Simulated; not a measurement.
# Band structure of InGaSeS

A single layer of InGaSeS with a hexagonal cell, 5.0 Å from its lowest to its highest nuclei; a = 3.868 Å in the plane. The plot shows bands calculated with the PBE functional (a plane-wave cutoff of 420 eV and 8 × 8 × 1 k-points). Zero is the top of the valence band.

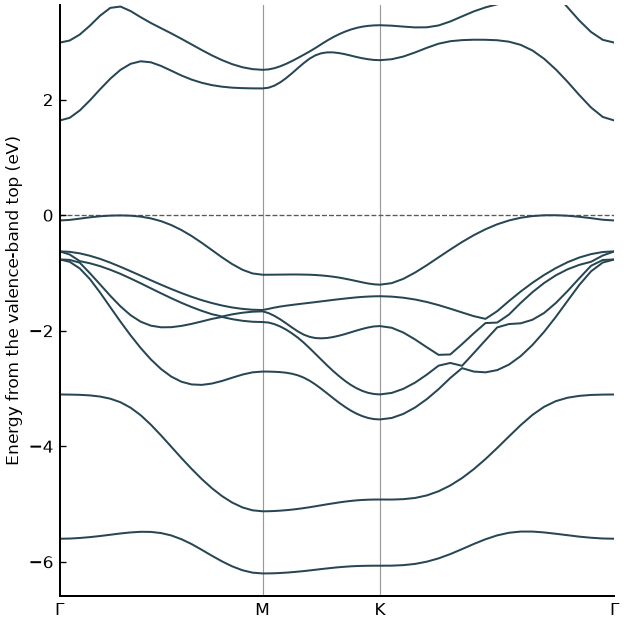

On the lines shown, the highest filled state is between Γ and K (about 25 % of the way from Γ), the lowest empty one at Γ. The gap between them is 1.64 eV and indirect; the smallest vertical gap is 1.73 eV, at Γ. Another maximum, between Γ and M (about 30 % of the way from Γ), lies only 3 meV lower. The uppermost set of filled bands, six in number, spans 5.1 eV on these lines. A gap of 0.4 eV parts them from the next set. PBE as a rule gives too small a gap, so the measured one is probably larger. Spin–orbit coupling is left out.

The run (SCF and bands, PBE, InGaSeS, 4 atoms, k-mesh 8×8×1, cutoff 420 eV) took 9.7 s on 4 threads of Intel Xeon Platinum 8488C (Sapphire Rapids), shared host.
